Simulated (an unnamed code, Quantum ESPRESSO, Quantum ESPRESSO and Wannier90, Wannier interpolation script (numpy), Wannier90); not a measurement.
# CsAu: intrinsic spin Hall effect

How well does CsAu turn a charge current into a spin current?

Calculated with Quantum ESPRESSO and Wannier90; PBE, plane waves, spinors with spin–orbit coupling; Wannier interpolation.

**1. The structure**

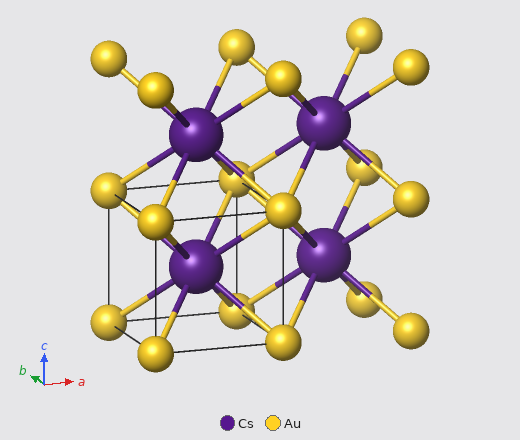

Start, viewed slightly off an axis; caesium purple, gold yellow. 2×1×2 cells are drawn. Some periodic images of atoms are drawn too.

The cell is taken from the Crystallography Open Database. 

**2. Self-consistent run**

Without spin–orbit coupling the spin Hall conductivity of a non-magnetic crystal vanishes, so the run uses two-component states. It also sets the energy scale for the windows of the Wannier step.

The input, scf.in:

```
&control
  calculation = 'scf', prefix = 'w', outdir = './tmp', pseudo_dir = './pseudo'
/
&system
  ibrav = 0, nat = 2, ntyp = 2
  ecutwfc = 65
  occupations = 'smearing', smearing = 'fd', degauss = 0.003675
  nbnd = 45
  noncolin = .true., lspinorb = .true.
/
&electrons
  conv_thr = 1e-09, mixing_beta = 0.4, mixing_mode = 'plain', electron_maxstep = 100
/
CELL_PARAMETERS angstrom
 4.25800000 0.00000000 0.00000000
 0.00000000 4.25800000 0.00000000
 0.00000000 0.00000000 4.25800000
ATOMIC_SPECIES
 Cs 1.0 Cs.upf
 Au 1.0 Au.upf
ATOMIC_POSITIONS crystal
 Cs 0.50000000 0.50000000 0.50000000
 Au 0.00000000 0.00000000 0.00000000
K_POINTS automatic
 5 5 5 0 0 0
```

Run with:

```
OMP_NUM_THREADS=1 mpirun -n 2 pw.x -nk 2 -in scf.in > scf.out
```

The log of the run:

```text
[excerpt: banner, timings and solver notes left out]
Program PWSCF v.7.5 starts
     bravais-lattice index     =            0
     lattice parameter (alat)  =       8.0465  a.u.
     unit-cell volume          =     520.9710 (a.u.)^3
     number of atoms/cell      =            2
     number of atomic types    =            2
     number of electrons       =        28.00
     number of Kohn-Sham states=           45
     kinetic-energy cutoff     =      65.0000  Ry
     charge density cutoff     =     260.0000  Ry
     scf convergence threshold =      1.0E-09
     mixing beta               =       0.4000
     number of iterations used =            8  plain     mixing
     Exchange-correlation= PBE
                           (   1   4   3   4   0   0   0)
     Non magnetic calculation with spin-orbit
     celldm(1)=   8.046454  celldm(2)=   0.000000  celldm(3)=   0.000000
     celldm(4)=   0.000000  celldm(5)=   0.000000  celldm(6)=   0.000000
     crystal axes: (cart. coord. in units of alat)
               a(1) = (   1.000000   0.000000   0.000000 )
               a(2) = (   0.000000   1.000000   0.000000 )
               a(3) = (   0.000000   0.000000   1.000000 )
     reciprocal axes: (cart. coord. in units 2 pi/alat)
               b(1) = (  1.000000  0.000000  0.000000 )
               b(2) = (  0.000000  1.000000  0.000000 )
               b(3) = (  0.000000  0.000000  1.000000 )
     PseudoPot. # 1 for Cs read from file:
     ./pseudo/Cs.upf
     Pseudo is Norm-conserving + core correction, Zval =  9.0
     Generated using ONCVPSP code by D. R. Hamann
     PseudoPot. # 2 for Au read from file:
     ./pseudo/Au.upf
     Pseudo is Norm-conserving + core correction, Zval = 19.0
     Generated using ONCVPSP code by D. R. Hamann
     atomic species   valence    mass     pseudopotential
     Cs                9.00     1.00000     Cs( 1.00)
     Au               19.00     1.00000     Au( 1.00)
     48 Sym. Ops., with inversion, found
   Cartesian axes
     site n.     atom                  positions (alat units)
         1        Cs     tau(   1) = (   0.5000000   0.5000000   0.5000000  )
         2        Au     tau(   2) = (   0.0000000   0.0000000   0.0000000  )
     number of k points=    10  Fermi-Dirac smearing, width (Ry)=  0.0037
                       cart. coord. in units 2pi/alat
        k(    1) = (   0.0000000   0.0000000   0.0000000), wk =   0.0080000
        k(    2) = (   0.0000000   0.0000000   0.2000000), wk =   0.0480000
[... cut ...]
    16.3958  16.3958  16.6964  16.6965  18.2013
          k = 0.2000 0.2000 0.4000 (  4603 PWs)   bands (ev):
   -96.2867 -96.2867 -59.9722 -59.9722 -43.4625 -43.4625 -43.4622 -43.4622
   -14.1733 -14.1733  -2.2789  -2.2789  -0.8434  -0.8434  -0.5255  -0.5255
     3.9950   3.9950   4.1093   4.1093   5.4038   5.4038   5.4643   5.4643
     5.6057   5.6057   6.0305   6.0305   9.4318   9.4318  10.5136  10.5136
    12.2867  12.2867  12.4027  12.4027  13.8073  13.8073  14.9008  14.9008
    16.1532  16.1532  17.4473  17.4476  17.5607
          k = 0.2000 0.4000 0.4000 (  4605 PWs)   bands (ev):
   -96.2868 -96.2868 -59.9722 -59.9722 -43.4626 -43.4626 -43.4623 -43.4623
   -14.1458 -14.1458  -2.3309  -2.3309  -0.9275  -0.9275  -0.6023  -0.6023
     4.0091   4.0091   4.1146   4.1146   5.3415   5.3415   5.4750   5.4750
     5.6885   5.6885   6.1561   6.1561   9.5974   9.5974  10.0640  10.0640
    11.9754  11.9754  12.7828  12.7828  14.3808  14.3808  14.4701  14.4701
    16.5661  16.5661  17.1614  17.1614  18.0982
          k = 0.4000 0.4000 0.4000 (  4623 PWs)   bands (ev):
   -96.2870 -96.2870 -59.9722 -59.9722 -43.4626 -43.4626 -43.4626 -43.4626
   -14.1183 -14.1183  -2.3844  -2.3844  -0.8738  -0.8738  -0.8712  -0.8712
     4.1301   4.1301   4.1932   4.1932   5.5161   5.5161   5.7190   5.7190
     5.7256   5.7256   6.5036   6.5036   8.8384   8.8384   9.2811   9.2811
    10.1269  10.1269  14.7069  14.7069  14.9330  14.9330  14.9908  14.9908
    17.9872  17.9872  18.1492  18.1493  18.5687
     the Fermi energy is     7.5850 ev
!    total energy              =    -342.22974236 Ry
     estimated scf accuracy    <          4.0E-10 Ry
     smearing contrib. (-TS)   =      -0.00000000 Ry
     internal energy E=F+TS    =    -342.22974236 Ry
     The total energy is F=E-TS. E is the sum of the following terms:
     one-electron contribution =    -188.35183616 Ry
     hartree contribution      =     100.51414302 Ry
     xc contribution           =     -64.45153401 Ry
     ewald contribution        =    -189.94051521 Ry
     convergence has been achieved in  10 iterations
     XML data file, charge density, pseudopotentials, collected wavefunctions
     Called by init_run:
     Called by electrons:
     Called by c_bands:
     Called by *egterg:
     Called by h_psi:
                                        0.00s GPU  (     316 calls)
     General routines
     Parallel routines
=------------------------------------------------------------------------------=
   JOB DONE.
=------------------------------------------------------------------------------=
=------------------------------------------------------------------------------=
   JOB DONE.
=------------------------------------------------------------------------------=
```

Run time: 51 s. Hardware: 2 MPI ranks of Arm Neoverse V1, shared host; 1.7 min of CPU time.

Read from the output:

* Fermi energy: 7.585 eV

The run, held to time reversal, converged; its Fermi energy lies at 7.58 eV on this program's zero.

**3. Reference path**

A path that lies mostly off the mesh serves as the test of the interpolation.

The input, bands.in:

```
&control
  calculation = 'bands', prefix = 'w', outdir = './tmp', pseudo_dir = './pseudo', verbosity = 'low'
/
&system
  ibrav = 0, nat = 2, ntyp = 2
  ecutwfc = 65
  occupations = 'smearing', smearing = 'fd', degauss = 0.003675
  nbnd = 45
  noncolin = .true., lspinorb = .true.
/
&electrons
  conv_thr = 1e-09, mixing_beta = 0.4, mixing_mode = 'plain', electron_maxstep = 100, diago_full_acc = .true.
/
CELL_PARAMETERS angstrom
 4.25800000 0.00000000 0.00000000
 0.00000000 4.25800000 0.00000000
 0.00000000 0.00000000 4.25800000
ATOMIC_SPECIES
 Cs 1.0 Cs.upf
 Au 1.0 Au.upf
ATOMIC_POSITIONS crystal
 Cs 0.50000000 0.50000000 0.50000000
 Au 0.00000000 0.00000000 0.00000000
K_POINTS crystal_b
6
 0.00000000 0.00000000 0.00000000 10
 0.00000000 0.50000000 0.00000000 10
 0.50000000 0.50000000 0.00000000 10
 0.00000000 0.00000000 0.00000000 10
 0.50000000 0.50000000 0.50000000 10
 0.00000000 0.50000000 0.00000000 10
```

Run with:

```
OMP_NUM_THREADS=1 mpirun -n 2 pw.x -nk 2 -in bands.in > bands.out
```

The log of the run:

```text
[excerpt: banner, timings and solver notes left out]
[banner, memory and clock lines left out]
     bravais-lattice index     =            0
     lattice parameter (alat)  =       8.0465  a.u.
     unit-cell volume          =     520.9710 (a.u.)^3
     number of atoms/cell      =            2
     number of atomic types    =            2
     number of electrons       =        28.00
     number of Kohn-Sham states=           45
     kinetic-energy cutoff     =      65.0000  Ry
     charge density cutoff     =     260.0000  Ry
     Exchange-correlation= PBE
[...]
k = 0.0000 0.5000 0.0000 (  4636 PWs)   bands (ev):
   -96.2866 -96.2866 -59.9718 -59.9718 -43.4621 -43.4621 -43.4616 -43.4616
   -14.2018 -14.2018  -2.2897  -2.2897  -0.8380  -0.8380  -0.2819  -0.2819
     4.0002   4.0002   4.1411   4.1411   5.4412   5.4412   5.5002   5.5002
     5.6587   5.6587   6.3436   6.3436   8.0982   8.0982  11.2102  11.2102
    11.4175  11.4175  11.8267  11.8267  15.2662  15.2662  16.0707  16.0707
    16.3701  16.3701  17.0273  17.0273  18.3110
     XML data file, pseudopotentials, collected wavefunctions
                                        0.00s GPU  (    2521 calls)
                                        0.00s GPU  (    2521 calls)
```

It took 5.7 min on 2 MPI ranks.

**4. States on the Wannier mesh**

This interface needs every point of a uniform mesh, without symmetry, and many empty states for the outer window.

The input, nscf.in:

```
&control
  calculation = 'nscf', prefix = 'w', outdir = './tmp', pseudo_dir = './pseudo', verbosity = 'low'
/
&system
  ibrav = 0, nat = 2, ntyp = 2
  ecutwfc = 65
  occupations = 'smearing', smearing = 'fd', degauss = 0.003675
  nbnd = 70
  noncolin = .true., lspinorb = .true.
  nosym = .true., noinv = .true.
/
&electrons
  conv_thr = 1e-09, mixing_beta = 0.4, mixing_mode = 'plain', electron_maxstep = 100, diago_full_acc = .true.
/
CELL_PARAMETERS angstrom
 4.25800000 0.00000000 0.00000000
 0.00000000 4.25800000 0.00000000
 0.00000000 0.00000000 4.25800000
ATOMIC_SPECIES
 Cs 1.0 Cs.upf
 Au 1.0 Au.upf
ATOMIC_POSITIONS crystal
 Cs 0.50000000 0.50000000 0.50000000
 Au 0.00000000 0.00000000 0.00000000
K_POINTS crystal
27
 0.0000000000 0.0000000000 0.0000000000 0.03703704
 0.0000000000 0.0000000000 0.3333333333 0.03703704
 0.0000000000 0.0000000000 0.6666666667 0.03703704
 ... (the rest of the uniform mesh)
```

Run with:

```
OMP_NUM_THREADS=1 mpirun -n 2 pw.x -nk 2 -in nscf.in > nscf.out
```

The log of the run:

```text
[excerpt: banner, timings and solver notes left out]
[banner, memory and clock lines left out]
     bravais-lattice index     =            0
     lattice parameter (alat)  =       8.0465  a.u.
     unit-cell volume          =     520.9710 (a.u.)^3
     number of atoms/cell      =            2
     number of atomic types    =            2
     number of electrons       =        28.00
     number of Kohn-Sham states=           70
     kinetic-energy cutoff     =      65.0000  Ry
     charge density cutoff     =     260.0000  Ry
[...]
11.2360  11.2360  13.7950  13.7950  13.9118  13.9118  14.1286  14.1286
    17.6827  17.6827  18.0298  18.0298  18.0460  18.0460  19.3427  19.3427
    19.5091  19.5091  19.9826  19.9826  20.2007  20.2007  20.2550  20.2550
    21.1940  21.1940  21.2819  21.2819  22.0163  22.0163  22.2839  22.2839
    23.3610  23.3610  24.0755  24.0755  24.4291  24.4291
     the Fermi energy is     7.5909 ev
     (compare with:     7.5850 eV, computed in scf)
     XML data file, pseudopotentials, collected wavefunctions
                                        0.00s GPU  (     891 calls)
                                        0.00s GPU  (     891 calls)
```

Run time: 4 min. Hardware: 2 MPI ranks.

**5. Overlaps, projections and spin matrices**

Overlaps between neighbouring points give spreads and the position operator; the spin matrices serve the spin current.

The input, pw2wan.in:

```
&inputpp
  outdir = './tmp', prefix = 'w', seedname = 'w'
  write_mmn = .true., write_amn = .true., write_spn = .true., spn_formatted = .true.
/
```

Run with:

```
OMP_NUM_THREADS=1 mpirun -n 2 pw2wannier90.x -in pw2wan.in > pw2wannier90.out
```

The log of the run:

```text
[excerpt: banner, timings and solver notes left out]
[banner, memory and clock lines left out]
     Reading nscf_save data
     ./tmp/w.save/
     IMPORTANT: XC functional enforced from input :
     Exchange-correlation= PBE
                           (   1   4   3   4   0   0   0)
     Any further DFT definition will be discarded
     Please, verify this is what you really want
     Reading collected, re-writing distributed wavefunctions
      Spin CASE ( non-collinear )
  Wannier mode is: standalone
  -----------------
  *** Reading nnkp
  -----------------
[...]
0.500000    0.500000    0.500000  1  1  1    1.000000
[... cut ...]
  *** Compute  A projections
  Number of local k points =       27
  AMN calculated
  ---------------
  *** Compute  M
  ---------------
  Number of local k points =       27
  MMN calculated
  ------------------
  *** Compute  Spin
  ------------------
  Number of local k points =       27
  SPIN calculated
  *** Orbital terms are not computed
  *** SHC terms are not computed
  ----------------
  *** Write bands
  ----------------
  *** Plot info is not printed
  *** Parity info is not printed
  ------------
  *** Stop pp
  ------------
     Internal routines:
     Internal routines:
```

It took 27 s on 2 MPI ranks.

**6. Subspace and localisation**

Wannier90 first disentangles the subspace, then fixes the gauge.

The input, w.win:

```
num_wann = 26
num_bands = 54
exclude_bands = 1-16
dis_win_max = 24.12
dis_froz_max = 11.6
dis_num_iter = 200
dis_conv_tol = 1e-7
dis_mix_ratio = 0.8
num_iter = 200
conv_tol = 1e-6
conv_window = 4
num_print_cycles = 50
guiding_centres = true
spinors = true
spn_formatted = true
write_u_matrices = true
begin projections
f=0.500000,0.500000,0.500000:s;p
f=0.000000,0.000000,0.000000:s;p;d
end projections
begin unit_cell_cart
ang
 4.25800000 0.00000000 0.00000000
 0.00000000 4.25800000 0.00000000
 0.00000000 0.00000000 4.25800000
end unit_cell_cart
begin atoms_frac
Cs 0.50000000 0.50000000 0.50000000
Au 0.00000000 0.00000000 0.00000000
end atoms_frac
mp_grid = 3 3 3
begin kpoints
 0.0000000000 0.0000000000 0.0000000000
 0.0000000000 0.0000000000 0.3333333333
 0.0000000000 0.0000000000 0.6666666667
 ... (the rest of the uniform mesh)
end kpoints
```

Run with:

```
OMP_NUM_THREADS=1 mpirun -n 2 wannier90.x w > wannier90.out
```

The log of the run:

```text
[excerpt: banners, tables of k-points and intermediate centres left out]
                                    SYSTEM
                                    ------
                              Lattice Vectors (Ang)
                    a_1     4.258000   0.000000   0.000000
                    a_2     0.000000   4.258000   0.000000
                    a_3     0.000000   0.000000   4.258000
                   Unit Cell Volume:      77.19994  (Ang^3)
                        Reciprocal-Space Vectors (Ang^-1)
                    b_1     1.475619   0.000000   0.000000
                    b_2     0.000000   1.475619   0.000000
                    b_3     0.000000   0.000000   1.475619
 *----------------------------------------------------------------------------*
 |   Site       Fractional Coordinate          Cartesian Coordinate (Ang)     |
 +----------------------------------------------------------------------------+
 | cs   1   0.50000   0.50000   0.50000   |    2.12900   2.12900   2.12900    |
 | au   1   0.00000   0.00000   0.00000   |    0.00000   0.00000   0.00000    |
 *----------------------------------------------------------------------------*
                                ------------
                                K-POINT GRID
[... cut ...]
  WF centre and spread    8  (  2.140458,  2.106879,  2.848240 )     2.08977839
  WF centre and spread    9  (  0.285735,  0.580316, -0.593329 )     2.29459052
  WF centre and spread   10  ( -0.477745,  0.643271,  0.477959 )     2.34203561
  WF centre and spread   11  (  0.778852,  0.204528,  0.621841 )     2.41493924
  WF centre and spread   12  ( -0.183789,  0.443142, -0.808878 )     2.34424150
  WF centre and spread   13  ( -0.854330,  0.123898,  0.674624 )     2.45219809
  WF centre and spread   14  (  0.907649,  0.094074,  0.495937 )     2.47006607
  WF centre and spread   15  (  0.219252, -0.773318, -0.458013 )     2.39009202
  WF centre and spread   16  ( -0.461767, -0.728632,  0.480948 )     2.36270511
  WF centre and spread   17  ( -0.002488,  0.009368,  0.001825 )     0.87408370
  WF centre and spread   18  ( -0.016580,  0.027040,  0.119171 )     0.98255820
  WF centre and spread   19  ( -0.520627,  0.027703, -0.447657 )     1.95260374
  WF centre and spread   20  (  0.181987,  0.031120, -0.211271 )     1.31912726
  WF centre and spread   21  (  0.035012, -0.388982,  0.375751 )     1.79136033
  WF centre and spread   22  (  0.036143, -0.545914, -0.504471 )     2.03429105
  WF centre and spread   23  (  0.065160,  0.207427,  0.038933 )     1.22929569
  WF centre and spread   24  ( -0.136013,  0.041113, -0.002748 )     1.06772259
  WF centre and spread   25  ( -0.125814, -0.080295,  0.001151 )     1.14772242
  WF centre and spread   26  (  0.190079, -0.114030,  0.059291 )     1.28988718
  Sum of centres and spreads ( 14.146424, 14.407695, 24.763991 )    49.87960677
         Spreads (Ang^2)       Omega I      =    41.441651409
        ================       Omega D      =     0.029125441
                               Omega OD     =     8.408829954
    Final Spread (Ang^2)       Omega Total  =    49.879606804
 Writing checkpoint file w.chk... done
 *---------------------------------------------------------------------------*
 |                               PLOTTING                                    |
 *---------------------------------------------------------------------------*
 *===========================================================================*
 *===========================================================================*
 All done: wannier90 exiting
```

Wannier90's subspace iteration was stopped at its cap, which is common practice; the check of the interpolation is the first test of the model.

This step gave:

```yaml
gauge_invariant_spread: 41.44 Å²
diagonal_spread: 0.02913 Å²
off_diagonal_spread: 8.409 Å²
total_spread: 49.88 Å²
```

(Part 1 of 2 ends here.)

[Logs and program files are shortened in this print: banners, set-up blocks, solver, clock and traceback lines can be left out without a mark of their own.]

[Logs are printed without paths, hosts, clocks, repeated set-up lines and the standing remarks that a program may print on its own settings, such as how far it seeks lower states.]

[Hosts, paths, dates, database ids (printed as entryN), source tags and the programs' standing remarks are cut or masked in the printed files.]

[Where a cell is said to come from a database of computed structures, the database is the Materials Project.]

[Lattice constants of own cells that a recipe calls measured were typed without a cited source.]
